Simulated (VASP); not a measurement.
# The crystal structure of YSn₃

YSn₃, cubic, space group Pm3̄m (No. 221), with a = 4.649 Å. Cell and atoms were relaxed with PBEsol in VASP.

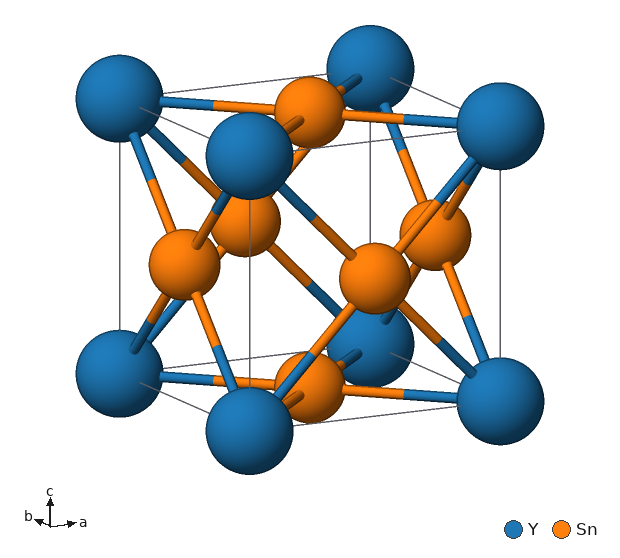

Thin lines mark the conventional cell.

Around each Y lie twelve Sn, at the corners of a regular cuboctahedron, 3.29 Å away. Around each Sn lie four Y, in a flat square, 3.29 Å away.

The conventional cell holds 1 formula unit in 100.5 Å³, which makes a density of 7.36 g/cm³. Whether YSn₃ takes this structure at room conditions isn't tested here.

Cost of the run (VASP, cell relaxation, PBEsol, YSn3, 4 atoms, k-mesh 6×6×6, cutoff 400 eV): 35 s of wall time on 4 MPI ranks of Intel Xeon Platinum 8375C at 2.90GHz (Ice Lake), shared host.
